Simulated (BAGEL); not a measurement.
# C4H9Cl (2-chloro-2-methylpropane) at PBE0/cc-pVDZ (density fitting with cc-pvqz-jkfit)

What is the energy change on altering one bond length of C4H9Cl (2-chloro-2-methylpropane) at PBE0/cc-pVDZ (density fitting with cc-pvqz-jkfit)? 

The results are computed with BAGEL 1.2.2.

4 further runs of the same task are left out: 3 that didn't finish, 1 set aside as unsound or not needed. Runs told in other sessions of the task aren't counted.

**What was measured.**

NIST CCCBDB quotes, for the gas: dipole moment 2.13 D.

How close the calculation comes is told below.

## (1) The system as given

C4H9Cl: 14 atoms, total charge 0, spin state singlet. SMILES: `CC(C)(C)Cl`. The shape is that of a PBE0-D4/def2-TZVP optimisation.

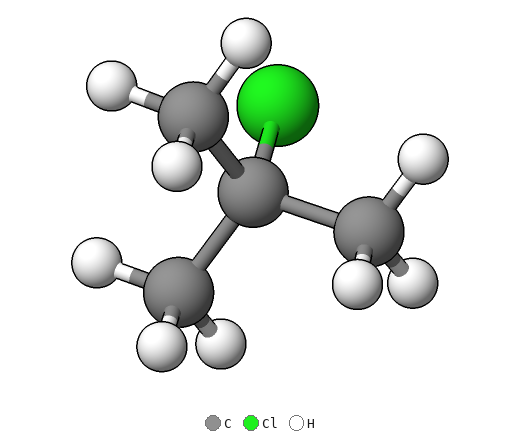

The structure, seen from a chosen angle (carbon grey, chlorine green, hydrogen white).

## (2) A single-point energy at PBE0/cc-pVDZ (density fitting with cc-pvqz-jkfit)

Input file calc.json:

```json
{ "bagel" : [

{
  "title" : "molecule",
  "basis" : "cc-pvdz.json",
  "df_basis" : "cc-pvqz-jkfit",
  "angstrom" : true,
  "geometry" : [
    { "atom" : "C", "xyz" : [      -1.325910,       0.550750,       0.216490 ] },
    { "atom" : "C", "xyz" : [       0.118880,       0.274420,      -0.149880 ] },
    { "atom" : "C", "xyz" : [       0.968360,       0.029210,       1.081490 ] },
    { "atom" : "C", "xyz" : [       0.233390,      -0.866490,      -1.141460 ] },
    { "atom" : "Cl", "xyz" : [       0.766190,       1.768450,      -0.965930 ] },
    { "atom" : "H", "xyz" : [      -1.400450,       1.399320,       0.897950 ] },
    { "atom" : "H", "xyz" : [      -1.919640,       0.767030,      -0.672740 ] },
    { "atom" : "H", "xyz" : [      -1.750110,      -0.328540,       0.710670 ] },
    { "atom" : "H", "xyz" : [       0.912000,       0.874080,       1.769260 ] },
    { "atom" : "H", "xyz" : [       2.013220,      -0.127740,       0.810070 ] },
    { "atom" : "H", "xyz" : [       0.607350,      -0.864120,       1.600060 ] },
    { "atom" : "H", "xyz" : [      -0.146780,      -1.785000,      -0.684180 ] },
    { "atom" : "H", "xyz" : [       1.272490,      -1.029390,      -1.430860 ] },
    { "atom" : "H", "xyz" : [      -0.348990,      -0.661980,      -2.040930 ] }
  ]
},

{
  "title" : "ks",
  "xc_func" : "pbe0",
  "charge" : 0
},

{
  "title" : "print",
  "file" : "orbitals.molden",
  "orbitals" : true
}

]}
```

The basis set cc-pVDZ is read from a file made from the Basis Set Exchange's data (not shown).

Run with:

```sh
$ BAGEL_NUM_THREADS=1 BAGEL calc.json > calc.out
```

Log:

```text
* using 1 threads per process

  ===============================================================
  ===============================================================

  *** Geometry ***

  { "atom" : "C", "xyz" : [     -2.505607,      1.040767,      0.409107 ] },
  { "atom" : "C", "xyz" : [      0.224651,      0.518579,     -0.283232 ] },
  { "atom" : "C", "xyz" : [      1.829935,      0.055199,      2.043720 ] },
  { "atom" : "C", "xyz" : [      0.441043,     -1.637429,     -2.157047 ] },
  { "atom" : "Cl", "xyz" : [      1.447889,      3.341886,     -1.825343 ] },
  { "atom" : "H", "xyz" : [     -2.646467,      2.644332,      1.696880 ] },
  { "atom" : "H", "xyz" : [     -3.627594,      1.449477,     -1.271294 ] },
  { "atom" : "H", "xyz" : [     -3.307229,     -0.620851,      1.342972 ] },
  { "atom" : "H", "xyz" : [      1.723430,      1.651772,      3.343417 ] },
  { "atom" : "H", "xyz" : [      3.804434,     -0.241394,      1.530810 ] },
  { "atom" : "H", "xyz" : [      1.147725,     -1.632950,      3.023675 ] },
  { "atom" : "H", "xyz" : [     -0.277374,     -3.373161,     -1.292913 ] },
  { "atom" : "H", "xyz" : [      2.404658,     -1.945265,     -2.703934 ] },
  { "atom" : "H", "xyz" : [     -0.659496,     -1.250961,     -3.856799 ] },

  Number of auxiliary basis functions:     1031

  Since a DF basis is specified, we compute 2- and 3-index integrals:
    o Being stored without compression. Storage requirement is 0.117 GB

  Number of basis functions:      119
  Number of electrons      :       50

    * METHOD: MOLECULE                             1.83

  *** Kohn-Sham DFT ***

    * Removing 30365 points whose weight is below 1.00e-10
    * Grid points: 178319

  === Nuclear Repulsion ===
   242.0863189756

       - DIIS with orbital gradients will be used.

  === KS iteration (pbe0 / cc-pvdz.json) ===
      0       -548.68868502          0.09471227           1.26
      1       -466.86427054          0.17365456           1.28
      2       -516.59070829          0.09687809           1.27
      3       -586.09761986          0.10620767           1.27
      4       -598.93943207          0.08643901           1.29
      5       -595.62784013          0.09926305           1.29
      6       -594.26001781          0.10139221           1.28
      7       -596.57305807          0.09274534           1.32
      8       -523.66860557          0.13547925           1.31
      9       -611.20625078          0.05829269           1.30
     10       -616.88588648          0.03351176           1.30
     11       -617.66758075          0.00838604           1.29
     12       -617.71321084          0.00254993           1.30
     13       -617.72071756          0.00084549           1.27
     14       -617.72160567          0.00041277           1.25
     15       -617.72178057          0.00006328           1.24
     16       -617.72178455          0.00001355           1.24
     17       -617.72178480          0.00000296           1.25
     18       -617.72178482          0.00000129           1.24
     19       -617.72178482          0.00000043           1.24
     20       -617.72178482          0.00000015           1.26
     21       -617.72178482          0.00000004           1.27
     22       -617.72178482          0.00000001           1.27
     23       -617.72178482          0.00000000           1.26
    * SCF iteration converged.

    * Permanent dipole moment:
           (    0.307781,     0.710419,    -0.388082) a.u.

    * METHOD: KS                                  32.05

    * METHOD: PRINT                                0.02

  ===============================================================
```

It took 34 s on 1 thread of Arm Neoverse V2, shared host; peak memory 0.97 GiB.

## (3) The distorted shape at the same level

Input file input.json:

```json
{ "bagel" : [

{
  "title" : "molecule",
  "basis" : "cc-pvdz.json",
  "df_basis" : "cc-pvqz-jkfit",
  "angstrom" : true,
  "geometry" : [
    { "atom" : "C", "xyz" : [      -1.520114,       0.102515,       0.461319 ] },
    { "atom" : "C", "xyz" : [      -0.075324,      -0.173815,       0.094949 ] },
    { "atom" : "C", "xyz" : [       0.774156,      -0.419025,       1.326319 ] },
    { "atom" : "C", "xyz" : [       0.039186,      -1.314725,      -0.896631 ] },
    { "atom" : "Cl", "xyz" : [       0.766190,       1.768450,      -0.965930 ] },
    { "atom" : "H", "xyz" : [      -1.594654,       0.951085,       1.142779 ] },
    { "atom" : "H", "xyz" : [      -2.113844,       0.318795,      -0.427911 ] },
    { "atom" : "H", "xyz" : [      -1.944314,      -0.776775,       0.955499 ] },
    { "atom" : "H", "xyz" : [       0.717796,       0.425845,       2.014089 ] },
    { "atom" : "H", "xyz" : [       1.819016,      -0.575975,       1.054899 ] },
    { "atom" : "H", "xyz" : [       0.413146,      -1.312355,       1.844889 ] },
    { "atom" : "H", "xyz" : [      -0.340984,      -2.233235,      -0.439351 ] },
    { "atom" : "H", "xyz" : [       1.078286,      -1.477625,      -1.186031 ] },
    { "atom" : "H", "xyz" : [      -0.543194,      -1.110215,      -1.796101 ] }
  ]
},

{ "title" : "ks", "xc_func" : "pbe0" },

{ "title" : "print", "file" : "orbitals.molden", "orbitals" : true }

]}
```

The basis set cc-pVDZ is read from a file made from the Basis Set Exchange's data (not shown).

Run with:

```sh
$ BAGEL_NUM_THREADS=1 BAGEL input.json > input.out
```

Log:

```text
* using 1 threads per process

  ===============================================================
  ===============================================================

  *** Geometry ***

  { "atom" : "C", "xyz" : [     -2.872599,      0.193725,      0.871767 ] },
  { "atom" : "C", "xyz" : [     -0.142342,     -0.328463,      0.179428 ] },
  { "atom" : "C", "xyz" : [      1.462943,     -0.791842,      2.506380 ] },
  { "atom" : "C", "xyz" : [      0.074051,     -2.484470,     -1.694387 ] },
  { "atom" : "Cl", "xyz" : [      1.447889,      3.341886,     -1.825343 ] },
  { "atom" : "H", "xyz" : [     -3.013459,      1.797290,      2.159539 ] },
  { "atom" : "H", "xyz" : [     -3.994586,      0.602435,     -0.808635 ] },
  { "atom" : "H", "xyz" : [     -3.674221,     -1.467892,      1.805631 ] },
  { "atom" : "H", "xyz" : [      1.356438,      0.804730,      3.806077 ] },
  { "atom" : "H", "xyz" : [      3.437442,     -1.088435,      1.993470 ] },
  { "atom" : "H", "xyz" : [      0.780733,     -2.479992,      3.486335 ] },
  { "atom" : "H", "xyz" : [     -0.644366,     -4.220203,     -0.830253 ] },
  { "atom" : "H", "xyz" : [      2.037665,     -2.792307,     -2.241274 ] },
  { "atom" : "H", "xyz" : [     -1.026488,     -2.098002,     -3.394139 ] },

  Number of auxiliary basis functions:     1031

  Since a DF basis is specified, we compute 2- and 3-index integrals:
    o Being stored without compression. Storage requirement is 0.117 GB

  Number of basis functions:      119
  Number of electrons      :       50

    * METHOD: MOLECULE                             1.81

  *** Kohn-Sham DFT ***

    * Removing 29414 points whose weight is below 1.00e-10
    * Grid points: 179270

  === Nuclear Repulsion ===
   223.1393087010

       - DIIS with orbital gradients will be used.

  === KS iteration (pbe0 / cc-pvdz.json) ===
      0       -549.98999104          0.07999943           1.27
      1       -469.34449154          0.16400610           1.28
      2       -513.01865248          0.09671931           1.27
      3       -586.60239129          0.10544885           1.28
      4       -598.74100319          0.08025356           1.28
      5       -599.31030734          0.07638557           1.28
      6       -599.52372593          0.07459550           1.27
      7       -601.98652101          0.06291565           1.28
      8       -519.17552735          0.13839602           1.29
      9       -615.67068785          0.04017692           1.29
     10       -617.08393875          0.02588424           1.29
     11       -617.67264308          0.00278869           1.28
     12       -617.67846596          0.00111696           1.28
     13       -617.67990702          0.00037990           1.29
     14       -617.68002709          0.00012933           1.29
     15       -617.68004386          0.00001375           1.30
     16       -617.68004407          0.00000424           1.29
     17       -617.68004408          0.00000185           1.29
     18       -617.68004408          0.00000031           1.27
     19       -617.68004408          0.00000017           1.27
     20       -617.68004408          0.00000003           1.29
     21       -617.68004408          0.00000001           1.29
     22       -617.68004408          0.00000000           1.29
    * SCF iteration converged.

    * Permanent dipole moment:
           (    0.648856,     1.497669,    -0.818062) a.u.

    * METHOD: KS                                  31.02

    * METHOD: PRINT                                0.02

  ===============================================================
```

Run time: 33 s. Hardware: 1 thread of Arm Neoverse V2, shared host; peak memory 0.97 GiB.

## (4) Results

Level: PBE0/cc-pVDZ (density fitting with cc-pvqz-jkfit).

| quantity | value |
| --- | --- |
| first shape: total energy | -617.72178 Eh |
| first shape: dipole moment | 2.20 D |
| first shape: HOMO energy | -8.09 eV |
| first shape: LUMO energy | 1.08 eV |
| first shape: HOMO–LUMO gap | 9.17 eV |
| distorted shape: total energy | -617.68004 Eh |
| distorted shape: dipole moment | 4.64 D |
| distorted shape: HOMO energy | -7.52 eV |
| distorted shape: LUMO energy | -2.19 eV |
| distorted shape: HOMO–LUMO gap | 5.33 eV |
| energy change with the C2–Cl5 bond stretched from 1.821 to 2.368 Å | 1.136 eV |

What this shows: With the C2–Cl5 bond stretched from 1.821 to 2.368 Å the energy rises by 1.14 eV (110 kJ/mol). The first shape isn't relaxed at this level, so the change isn't measured from a minimum. The measured dipole moment is 2.13 D (NIST CCCBDB); the computed value is 0.07 D (3 %) too high.
